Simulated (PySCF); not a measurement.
**OF₂: NMR shifts and spin-spin couplings at several levels of theory**

How much do the NMR shifts and spin-spin couplings of OF₂ (`FOF`) depend on the level of theory, and what does each level cost?

Computed with PySCF 2.14.0, with density-fitted response routines of our own, on a single molecule in the gas phase. Atoms are numbered from 0 throughout.

**Measured values to compare with.**

From G. L. Stoychev, PhD thesis, Univ. Bonn 2021 (Stoychev, Auer, Izsak, Neese, JCTC 2018, 14, 619), for the gas: 17O shielding of O1 -493.6 ppm; 19F shielding of F0, F2 -59.7 ppm.

How close the calculation comes is told below.

### 1 Starting geometry

3 atoms, charge 0, multiplicity 1; geometry from: MMFF94s.

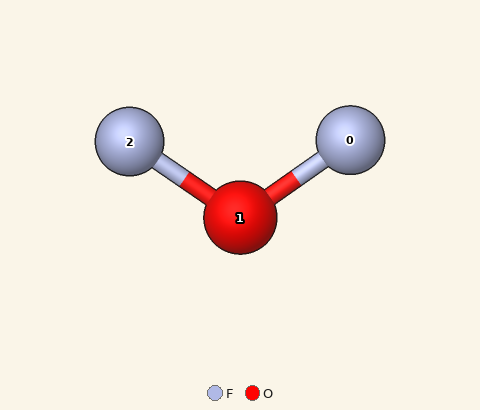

The starting geometry (fluorine light blue, oxygen red), atoms numbered.

### 2 Optimising the geometry at PBE0-D3(BJ)/def2-SVP

What the job is given:

```
{"job": {"xc": "PBE0", "basis": "def2-SVP", "d3": "d3bj", "grid": 1, "kind": "geom"}, "charge": 0, "multiplicity": 1}
F     -1.162690    -0.271379     0.000000
O     -0.000886     0.538933     0.000000
F      1.163577    -0.267554     0.000000
```

The program printed:

```text
step   0  E = -274.16559718  max force = 0.029222
step   1  E = -274.16953996  max force = 0.006127
step   2  E = -274.16975914  max force = 0.002680
step   3  E = -274.16981362  max force = 0.000536
step   4  E = -274.16981441  max force = 0.000233
optimisation converged
```

Wall time 3.3 s (1 thread, shared host).

Step by step:

```tsv
step	energy from step 0 (eV)	largest force component (eV/Å)
0	0.0000	1.5027
1	-0.1073	0.3151
2	-0.1133	0.1378
3	-0.1147	0.0276
4	-0.1148	0.0120
```

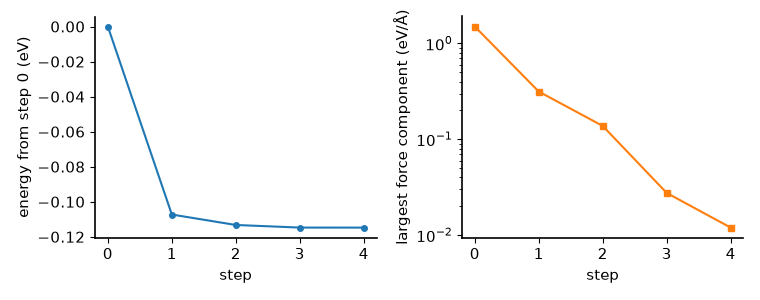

Energy and force, step by step.

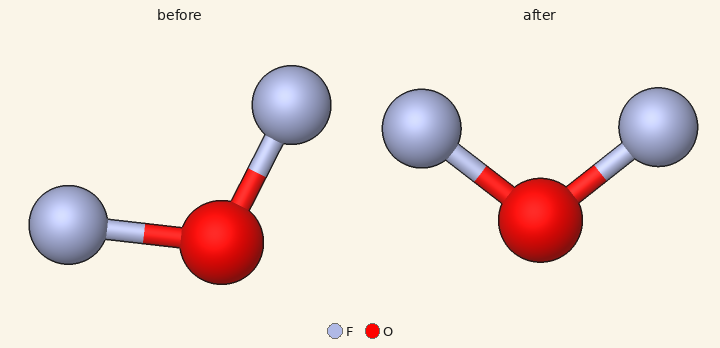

The geometry before (left) and after (right).

Close pairs (by a distance rule), those that changed most:

```tsv
bond	before (Å)	after (Å)	change (Å)
F0–O1	1.416	1.379	-0.038
O1–F2	1.416	1.379	-0.037
```

The next job starts from the end point, and lists it.

```tsv
at the end point	value
point group (found at 0.08 Å tolerance)	C2v
rotational constants (GHz, main isotopes)	62.307, 11.259, 9.536
dipole moment (D)	0.22
```

### 3 Nuclear shieldings: PBE0/cc-pVDZ

What the job is given:

```
{"job": {"kind": "nmr", "xc": "PBE0", "basis": "cc-pVDZ", "pop": true}, "charge": 0, "multiplicity": 1}
F     -1.093230     0.257069    -0.000000
O      0.264053     0.500531     0.000000
F      0.829177    -0.757599     0.000000
```

Level: GIAO PBE0/cc-pVDZ NMR shielding, non-relativistic, gas phase.

The program printed:

```text
coarse grid: 3264 points
cycle   1  E = -274.3506073795  dE =  3.010e-01  |g| = 5.926e-01  |ddm| = 2.646e+00
cycle   2  E = -274.1991662544  dE =  1.514e-01  |g| = 1.118e+00  |ddm| = 1.502e+00
cycle   3  E = -274.4051468059  dE = -2.060e-01  |g| = 1.008e-01  |ddm| = 1.122e+00
cycle   4  E = -274.4068492009  dE = -1.702e-03  |g| = 1.249e-02  |ddm| = 1.058e-01
cycle   5  E = -274.4068708321  dE = -2.163e-05  |g| = 3.243e-03  |ddm| = 1.334e-02
cycle   6  E = -274.4068726939  dE = -1.862e-06  |g| = 2.562e-04  |ddm| = 4.974e-03
final grid: 34416 points
cycle   7  E = -274.4048618346  dE = -3.260e-06  |g| = 2.827e-03  |ddm| = 1.280e-02
cycle   8  E = -274.4048577487  dE =  4.086e-06  |g| = 5.646e-03  |ddm| = 8.569e-03
cycle   9  E = -274.4048632460  dE = -5.497e-06  |g| = 3.679e-04  |ddm| = 5.545e-03
cycle  10  E = -274.4048632658  dE = -1.984e-08  |g| = 4.522e-05  |ddm| = 5.177e-04
cycle  11  E = -274.4048632660  dE = -2.008e-10  |g| = 2.948e-05  |ddm| = 6.997e-05
converged SCF energy = -274.4048632660

GIAO shielding tensors (ppm)
atom      isotropic    diamagn.    paramagn.     s11        s22        s33       span
  0 F       32.368     464.791    -432.423   -380.081    111.938    365.247    745.328
  1 O     -398.341     376.688    -775.029   -466.514   -397.158   -331.350    135.164
  2 F       32.123     464.793    -432.670   -380.882    111.741    365.511    746.394
```

It took 1.8 s on 1 thread, shared host.

The references, computed at this level on geometries of the same kind, shield at (ppm): 19F CFCl3 200.9, 17O H2O 343.3. Their shielding less the atom's gives the shift. The references are single molecules in the gas phase, so shifts against H2O, NH3, PH3, H3PO4 or CFCl3 are not on the usual liquid scales and can be off by tens of ppm. Atoms listed in one row are averaged.

```tsv
atoms	environment	σ (ppm)	δ (ppm)	measured
F0, F2	fluorine bonded to O	32.2	168.7	-59.7 (σ)
O1	oxygen bonded to 2 F	-398.3	741.7	-493.6 (σ)
```

Measured values: gas; G. L. Stoychev, PhD thesis, Univ. Bonn 2021 (Stoychev, Auer, Izsak, Neese, JCTC 2018, 14, 619). (σ) marks an absolute shielding.

The run also stored atomic charges by several schemes (e):

```tsv
atoms	Mulliken	IAO	Hirshfeld	ESP fit
F0, F2	-0.08	-0.09	-0.04	-0.03
O1	0.16	0.17	0.08	0.06
```

Hirshfeld charges:

```tsv
atom	value (e)
F0	-0.04
O1	0.08
F2	-0.04
```

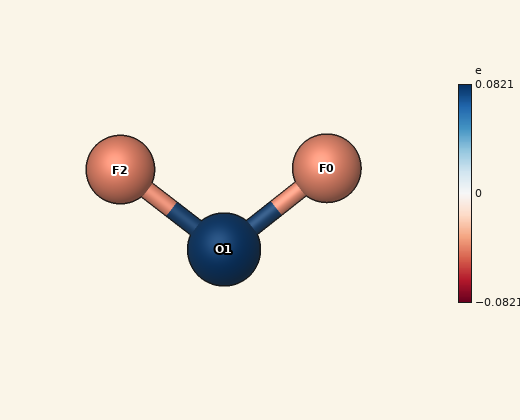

Hirshfeld charges, as colours on the atoms.

Mayer bond orders: F0–O1 0.96, O1–F2 0.96.

### 4 NMR shieldings: PBE0/cc-pVTZ

What the job is given:

```
{"job": {"kind": "nmr", "xc": "PBE0", "basis": "cc-pVTZ", "pop": true}, "charge": 0, "multiplicity": 1}
F     -1.093230     0.257069    -0.000000
O      0.264053     0.500531     0.000000
F      0.829177    -0.757599     0.000000
```

Method: GIAO PBE0/cc-pVTZ NMR shielding, non-relativistic, gas phase.

The program printed:

```text
coarse grid: 3264 points
cycle   1  E = -274.4553301788  dE =  2.899e-01  |g| = 5.732e-01  |ddm| = 2.692e+00
cycle   2  E = -274.3251818943  dE =  1.301e-01  |g| = 1.094e+00  |ddm| = 1.303e+00
cycle   3  E = -274.5020568712  dE = -1.769e-01  |g| = 1.153e-01  |ddm| = 9.843e-01
cycle   4  E = -274.5039317059  dE = -1.875e-03  |g| = 2.326e-02  |ddm| = 1.102e-01
cycle   5  E = -274.5039975119  dE = -6.581e-05  |g| = 5.548e-03  |ddm| = 2.332e-02
cycle   6  E = -274.5040020712  dE = -4.559e-06  |g| = 3.934e-04  |ddm| = 6.838e-03
final grid: 34416 points
cycle   7  E = -274.5002077861  dE = -7.725e-06  |g| = 5.026e-03  |ddm| = 1.577e-02
cycle   8  E = -274.5001953490  dE =  1.244e-05  |g| = 1.026e-02  |ddm| = 1.354e-02
cycle   9  E = -274.5002115835  dE = -1.623e-05  |g| = 6.815e-04  |ddm| = 9.039e-03
cycle  10  E = -274.5002116382  dE = -5.471e-08  |g| = 1.090e-04  |ddm| = 7.286e-04
cycle  11  E = -274.5002116394  dE = -1.188e-09  |g| = 7.053e-05  |ddm| = 1.432e-04
cycle  12  E = -274.5002116401  dE = -7.257e-10  |g| = 1.321e-05  |ddm| = 7.212e-05
converged SCF energy = -274.5002116401

GIAO shielding tensors (ppm)
atom      isotropic    diamagn.    paramagn.     s11        s22        s33       span
  0 F       20.171     466.026    -445.855   -406.498    107.210    359.799    766.297
  1 O     -437.929     375.697    -813.626   -525.962   -436.061   -351.764    174.198
  2 F       19.937     466.028    -446.091   -407.292    107.043    360.060    767.352
```

Wall time 3.4 s (1 thread, shared host).

This run: δ F0 162.5, O1 772.8 ppm (means over like atoms).

### 5 NMR shieldings: PBE0/aug-cc-pVDZ

What the job is given:

```
{"job": {"kind": "nmr", "xc": "PBE0", "basis": "aug-cc-pVDZ", "pop": true}, "charge": 0, "multiplicity": 1}
F     -1.093230     0.257069    -0.000000
O      0.264053     0.500531     0.000000
F      0.829177    -0.757599     0.000000
```

Level: GIAO PBE0/aug-cc-pVDZ NMR shielding, non-relativistic, gas phase.

The program printed:

```text
coarse grid: 3264 points
cycle   1  E = -274.3922067331  dE =  3.072e-01  |g| = 5.163e-01  |ddm| = 2.603e+00
cycle   2  E = -274.2758803624  dE =  1.163e-01  |g| = 9.840e-01  |ddm| = 1.297e+00
cycle   3  E = -274.4349062381  dE = -1.590e-01  |g| = 1.159e-01  |ddm| = 9.522e-01
cycle   4  E = -274.4370320202  dE = -2.126e-03  |g| = 2.053e-02  |ddm| = 1.160e-01
cycle   5  E = -274.4370941282  dE = -6.211e-05  |g| = 4.830e-03  |ddm| = 2.692e-02
cycle   6  E = -274.4370983650  dE = -4.237e-06  |g| = 3.014e-04  |ddm| = 6.751e-03
final grid: 34416 points
cycle   7  E = -274.4350863807  dE = -4.008e-06  |g| = 2.761e-03  |ddm| = 1.710e-02
cycle   8  E = -274.4350822780  dE =  4.103e-06  |g| = 5.629e-03  |ddm| = 8.094e-03
cycle   9  E = -274.4350877177  dE = -5.440e-06  |g| = 4.276e-04  |ddm| = 5.266e-03
cycle  10  E = -274.4350877450  dE = -2.729e-08  |g| = 4.680e-05  |ddm| = 5.475e-04
cycle  11  E = -274.4350877454  dE = -3.926e-10  |g| = 1.265e-05  |ddm| = 5.894e-05
converged SCF energy = -274.4350877454

GIAO shielding tensors (ppm)
atom      isotropic    diamagn.    paramagn.     s11        s22        s33       span
  0 F       18.359     467.820    -449.461   -404.821    102.390    357.508    762.329
  1 O     -424.075     364.306    -788.381   -503.423   -436.304   -332.498    170.925
  2 F       18.142     467.819    -449.677   -405.599    102.252    357.772    763.371
```

Run time: 2.5 s. Hardware: 1 thread, shared host.

This run: δ F0 175.9, O1 760.0 ppm (means over like atoms).

### 6 Shielding tensors: PBE0/IGLO-III

What the job is given:

```
{"job": {"kind": "nmr", "xc": "PBE0", "basis": "IGLO-III", "pop": true}, "charge": 0, "multiplicity": 1}
F     -1.093230     0.257069    -0.000000
O      0.264053     0.500531     0.000000
F      0.829177    -0.757599     0.000000
```

With the program's defaults for keys left out, this is: GIAO PBE0/IGLO-III NMR shielding, non-relativistic, gas phase.

The program printed:

```text
coarse grid: 3264 points
cycle   1  E = -274.4666592525  dE =  3.023e-01  |g| = 5.653e-01  |ddm| = 1.169e+00
cycle   2  E = -274.3349913356  dE =  1.317e-01  |g| = 1.094e+00  |ddm| = 4.514e-01
cycle   3  E = -274.5122030395  dE = -1.772e-01  |g| = 1.171e-01  |ddm| = 3.247e-01
cycle   4  E = -274.5140974123  dE = -1.894e-03  |g| = 2.353e-02  |ddm| = 4.202e-02
cycle   5  E = -274.5141641285  dE = -6.672e-05  |g| = 5.991e-03  |ddm| = 8.881e-03
cycle   6  E = -274.5141693975  dE = -5.269e-06  |g| = 3.497e-04  |ddm| = 3.062e-03
final grid: 34416 points
cycle   7  E = -274.5202798871  dE = -2.880e-05  |g| = 4.756e-03  |ddm| = 1.019e-02
cycle   8  E = -274.5202688418  dE =  1.105e-05  |g| = 9.621e-03  |ddm| = 4.293e-03
cycle   9  E = -274.5202830617  dE = -1.422e-05  |g| = 6.451e-04  |ddm| = 2.913e-03
cycle  10  E = -274.5202831092  dE = -4.758e-08  |g| = 1.658e-04  |ddm| = 2.524e-04
cycle  11  E = -274.5202831126  dE = -3.404e-09  |g| = 7.369e-05  |ddm| = 8.107e-05
cycle  12  E = -274.5202831134  dE = -7.547e-10  |g| = 1.870e-05  |ddm| = 2.792e-05
converged SCF energy = -274.5202831134

GIAO shielding tensors (ppm)
atom      isotropic    diamagn.    paramagn.     s11        s22        s33       span
  0 F       -8.340     469.021    -477.361   -457.229     81.367    350.843    808.071
  1 O     -482.303     372.935    -855.237   -576.245   -490.743   -379.920    196.325
  2 F       -8.570     469.022    -477.591   -458.051     81.216    351.127    809.178
```

Wall time 3.5 s (1 thread, shared host).

Key values: δ F0 183.1, O1 809.5 ppm (means over like atoms).

### 7 Nuclear shieldings: PBE0/pcSseg-0

What the job is given:

```
{"job": {"kind": "nmr", "xc": "PBE0", "basis": "pcSseg-0", "pop": true}, "charge": 0, "multiplicity": 1}
F     -1.093230     0.257069    -0.000000
O      0.264053     0.500531     0.000000
F      0.829177    -0.757599     0.000000
```

Method: GIAO PBE0/pcSseg-0 NMR shielding, non-relativistic, gas phase.

The program printed:

```text
coarse grid: 3264 points
cycle   1  E = -273.7639183201  dE =  2.764e-01  |g| = 5.056e-01  |ddm| = 1.905e+00
cycle   2  E = -273.6263163399  dE =  1.376e-01  |g| = 1.074e+00  |ddm| = 9.021e-01
cycle   3  E = -273.8174790044  dE = -1.912e-01  |g| = 2.905e-02  |ddm| = 5.772e-01
cycle   4  E = -273.8175880316  dE = -1.090e-04  |g| = 1.174e-02  |ddm| = 2.344e-02
cycle   5  E = -273.8176054648  dE = -1.743e-05  |g| = 1.489e-03  |ddm| = 6.898e-03
cycle   6  E = -273.8176058735  dE = -4.087e-07  |g| = 9.860e-05  |ddm| = 1.003e-03
final grid: 34416 points
cycle   7  E = -273.7532472256  dE = -2.176e-06  |g| = 6.800e-03  |ddm| = 7.526e-03
cycle   8  E = -273.7532272358  dE =  1.999e-05  |g| = 1.293e-02  |ddm| = 1.021e-02
cycle   9  E = -273.7532538915  dE = -2.666e-05  |g| = 8.781e-04  |ddm| = 7.292e-03
cycle  10  E = -273.7532540269  dE = -1.354e-07  |g| = 5.936e-05  |ddm| = 5.425e-04
cycle  11  E = -273.7532540270  dE = -1.156e-10  |g| = 5.660e-05  |ddm| = 6.862e-05
cycle  12  E = -273.7532540276  dE = -5.216e-10  |g| = 2.224e-06  |ddm| = 3.755e-05
converged SCF energy = -273.7532540276

GIAO shielding tensors (ppm)
atom      isotropic    diamagn.    paramagn.     s11        s22        s33       span
  0 F      -30.130     463.223    -493.353   -488.793     47.896    350.506    839.299
  1 O     -473.388     379.056    -852.444   -535.449   -474.547   -410.169    125.280
  2 F      -30.480     463.224    -493.703   -489.771     47.542    350.790    840.560
```

It took 1.4 s on 1 thread, shared host.

This run: δ F0 208.7, O1 811.2 ppm (means over like atoms).

### 8 Nuclear shieldings: PBE0/pcSseg-3

What the job is given:

```
{"job": {"kind": "nmr", "xc": "PBE0", "basis": "pcSseg-3", "pop": true}, "charge": 0, "multiplicity": 1}
F     -1.093230     0.257069    -0.000000
O      0.264053     0.500531     0.000000
F      0.829177    -0.757599     0.000000
```

Level: GIAO PBE0/pcSseg-3 NMR shielding, non-relativistic, gas phase.

The program printed:

```text
coarse grid: 3264 points
cycle   1  E = -274.4809653936  dE =  2.973e-01  |g| = 5.817e-01  |ddm| = 1.088e+00
cycle   2  E = -274.3513053048  dE =  1.297e-01  |g| = 1.093e+00  |ddm| = 4.382e-01
cycle   3  E = -274.5264996227  dE = -1.752e-01  |g| = 1.334e-01  |ddm| = 3.545e-01
cycle   4  E = -274.5289617132  dE = -2.462e-03  |g| = 2.702e-02  |ddm| = 5.032e-02
cycle   5  E = -274.5290495612  dE = -8.785e-05  |g| = 6.499e-03  |ddm| = 9.679e-03
cycle   6  E = -274.5290557728  dE = -6.212e-06  |g| = 4.712e-04  |ddm| = 4.364e-03
final grid: 34416 points
cycle   7  E = -274.5330574053  dE = -4.271e-05  |g| = 3.871e-03  |ddm| = 1.954e-02
cycle   8  E = -274.5330514686  dE =  5.937e-06  |g| = 7.167e-03  |ddm| = 4.355e-03
cycle   9  E = -274.5330593868  dE = -7.918e-06  |g| = 9.269e-04  |ddm| = 2.704e-03
cycle  10  E = -274.5330594936  dE = -1.067e-07  |g| = 1.699e-04  |ddm| = 3.322e-04
cycle  11  E = -274.5330594974  dE = -3.802e-09  |g| = 6.296e-05  |ddm| = 9.173e-05
cycle  12  E = -274.5330594978  dE = -4.950e-10  |g| = 2.344e-05  |ddm| = 2.448e-05
converged SCF energy = -274.5330594978

GIAO shielding tensors (ppm)
atom      isotropic    diamagn.    paramagn.     s11        s22        s33       span
  0 F       -5.777     469.540    -475.317   -450.689     82.480    350.879    801.568
  1 O     -475.661     366.774    -842.435   -568.574   -478.199   -380.209    188.365
  2 F       -6.000     469.538    -475.538   -451.490     82.326    351.164    802.653
```

It took 12 s on 1 thread, shared host.

Key values: δ F0 179.7, O1 802.1 ppm (means over like atoms).

### 9 J couplings: HF/pcJ-1

What the job is given:

```
{"job": {"kind": "j", "xc": "HF", "basis": "pcJ-1"}, "charge": 0, "multiplicity": 1}
F     -1.093230     0.257069    -0.000000
O      0.264053     0.500531     0.000000
F      0.829177    -0.757599     0.000000
```

With the program's defaults for keys left out, this is: HF/pcJ-1 indirect spin-spin coupling, non-relativistic, gas phase.

The program printed:

```text
final grid: 34416 points
cycle   1  E = -273.3401240262  dE =  8.307e-02  |g| = 7.349e-01  |ddm| = 1.606e+00
cycle   2  E = -273.3904812356  dE = -5.036e-02  |g| = 5.692e-01  |ddm| = 5.438e-01
cycle   3  E = -273.4349208514  dE = -4.444e-02  |g| = 7.509e-02  |ddm| = 2.364e-01
cycle   4  E = -273.4363190722  dE = -1.398e-03  |g| = 3.030e-02  |ddm| = 5.177e-02
cycle   5  E = -273.4366430849  dE = -3.240e-04  |g| = 9.282e-03  |ddm| = 2.849e-02
cycle   6  E = -273.4366947010  dE = -5.162e-05  |g| = 2.733e-03  |ddm| = 1.455e-02
cycle   7  E = -273.4366988656  dE = -4.165e-06  |g| = 4.945e-04  |ddm| = 4.621e-03
cycle   8  E = -273.4366989761  dE = -1.105e-07  |g| = 7.582e-05  |ddm| = 6.634e-04
cycle   9  E = -273.4366989792  dE = -3.064e-09  |g| = 1.749e-05  |ddm| = 9.536e-05
cycle  10  E = -273.4366989794  dE = -2.105e-10  |g| = 4.239e-06  |ddm| = 2.458e-05
converged SCF energy = -273.4366989794

Indirect spin-spin couplings (Hz)
  i      j    bonds     total        FC       PSO       DSO        SD
  0 F    1 O    1   -996.270   -92.703  -321.723    -0.449  -581.394
  0 F    2 F    2   2322.333  -483.988   832.714    -1.072  1974.679
  1 O    2 F    1  -1004.944   -94.612  -322.329    -0.449  -587.553
```

It took 1 s on 1 thread, shared host.

It converged, yet the result is unsound: the reference is near a triplet instability, so Fermi-contact and spin-dipole terms are unreliable. Its HOMO lies at -15.72 eV, against -9.31 eV in step 3 (PBE0/cc-pVDZ), a different level, so the two don't compare directly.

### 10 Spin-spin couplings: LDA/pcJ-1

What the job is given:

```
{"job": {"kind": "j", "xc": "LDA", "basis": "pcJ-1"}, "charge": 0, "multiplicity": 1}
F     -1.093230     0.257069    -0.000000
O      0.264053     0.500531     0.000000
F      0.829177    -0.757599     0.000000
```

With the program's defaults for keys left out, this is: LDA/pcJ-1 indirect spin-spin coupling, non-relativistic, gas phase.

The program printed:

```text
coarse grid: 3264 points
cycle   1  E = -272.8415040537  dE =  3.260e-01  |g| = 4.927e-01  |ddm| = 1.588e+00
cycle   2  E = -272.6685304644  dE =  1.730e-01  |g| = 1.169e+00  |ddm| = 6.101e-01
cycle   3  E = -272.8672099437  dE = -1.987e-01  |g| = 2.303e-01  |ddm| = 5.363e-01
cycle   4  E = -272.8756139141  dE = -8.404e-03  |g| = 2.936e-02  |ddm| = 1.291e-01
cycle   5  E = -272.8757203840  dE = -1.065e-04  |g| = 1.029e-02  |ddm| = 1.525e-02
cycle   6  E = -272.8757355678  dE = -1.518e-05  |g| = 8.830e-04  |ddm| = 5.464e-03
cycle   7  E = -272.8757353230  dE =  2.448e-07  |g| = 1.508e-03  |ddm| = 1.193e-03
final grid: 34416 points
cycle   8  E = -272.8842168788  dE = -7.361e-05  |g| = 6.673e-03  |ddm| = 6.496e-03
cycle   9  E = -272.8841674930  dE =  4.939e-05  |g| = 1.874e-02  |ddm| = 1.187e-02
cycle  10  E = -272.8842229486  dE = -5.546e-05  |g| = 1.015e-03  |ddm| = 9.288e-03
cycle  11  E = -272.8842230727  dE = -1.240e-07  |g| = 5.117e-04  |ddm| = 6.047e-04
cycle  12  E = -272.8842231002  dE = -2.757e-08  |g| = 3.154e-04  |ddm| = 3.442e-04
cycle  13  E = -272.8842231152  dE = -1.501e-08  |g| = 2.916e-05  |ddm| = 1.441e-04
cycle  14  E = -272.8842231154  dE = -1.058e-10  |g| = 2.106e-06  |ddm| = 1.404e-05
converged SCF energy = -272.8842231154

Indirect spin-spin couplings (Hz)
  i      j    bonds     total        FC       PSO       DSO        SD
  0 F    1 O    1   -172.670   180.722  -220.527    -0.429  -132.436
  0 F    2 F    2   1933.323   -28.921  1337.204    -1.089   626.129
  1 O    2 F    1   -174.121   180.302  -221.254    -0.429  -132.739
```

Run time: 1.8 s. Hardware: 1 thread, shared host.

Couplings of 1 Hz or more, nine at most for each number of bonds, with means over like pairs (isotopes 19F, 17O):

```tsv
pair	bonds	J (Hz)	Fermi contact (Hz)	measured size
F0–O1	1	-173.4	180.5	300.0
F0–F2	2	1933.3	-28.9	–
```

Measured values: Faber and Sauer, Theor. Chem. Acc. 2018, 137, 35.

Quadrupole couplings from the field gradients of the same density:

```tsv
atom	isotope	eQq/h (MHz)	η
O1	17O	27.8	0.33
```

### 11 Spin-spin couplings: PBE/pcJ-1

What the job is given:

```
{"job": {"kind": "j", "xc": "PBE", "basis": "pcJ-1"}, "charge": 0, "multiplicity": 1}
F     -1.093230     0.257069    -0.000000
O      0.264053     0.500531     0.000000
F      0.829177    -0.757599     0.000000
```

Method: PBE/pcJ-1 indirect spin-spin coupling, non-relativistic, gas phase.

The program printed:

```text
coarse grid: 3264 points
cycle   1  E = -274.3339550163  dE =  3.324e-01  |g| = 5.101e-01  |ddm| = 1.579e+00
cycle   2  E = -274.1371249190  dE =  1.968e-01  |g| = 1.237e+00  |ddm| = 6.407e-01
cycle   3  E = -274.3637430724  dE = -2.266e-01  |g| = 2.064e-01  |ddm| = 5.581e-01
cycle   4  E = -274.3706651247  dE = -6.922e-03  |g| = 2.387e-02  |ddm| = 1.185e-01
cycle   5  E = -274.3707433210  dE = -7.820e-05  |g| = 6.835e-03  |ddm| = 1.169e-02
cycle   6  E = -274.3707499238  dE = -6.603e-06  |g| = 7.411e-04  |ddm| = 3.678e-03
final grid: 34416 points
cycle   7  E = -274.4181107110  dE = -1.566e-04  |g| = 8.225e-03  |ddm| = 8.815e-03
cycle   8  E = -274.4180534485  dE =  5.726e-05  |g| = 2.028e-02  |ddm| = 1.170e-02
cycle   9  E = -274.4181177302  dE = -6.428e-05  |g| = 3.150e-03  |ddm| = 9.572e-03
cycle  10  E = -274.4181190828  dE = -1.353e-06  |g| = 6.519e-04  |ddm| = 1.288e-03
cycle  11  E = -274.4181191259  dE = -4.311e-08  |g| = 3.968e-04  |ddm| = 4.566e-04
cycle  12  E = -274.4181191507  dE = -2.478e-08  |g| = 6.976e-05  |ddm| = 2.273e-04
cycle  13  E = -274.4181191515  dE = -7.897e-10  |g| = 8.743e-06  |ddm| = 3.383e-05
converged SCF energy = -274.4181191515

Indirect spin-spin couplings (Hz)
  i      j    bonds     total        FC       PSO       DSO        SD
  0 F    1 O    1   -179.647   177.001  -202.460    -0.433  -153.754
  0 F    2 F    2   1896.005     7.472  1204.854    -1.083   684.763
  1 O    2 F    1   -180.986   176.681  -203.104    -0.433  -154.131
```

Wall time 2.6 s (1 thread, shared host).

Key values: J(F0,F2) 1896.0 Hz, J(F0,O1) -180.3 Hz (means over like pairs).

(Part 1 of 2 ends here.)
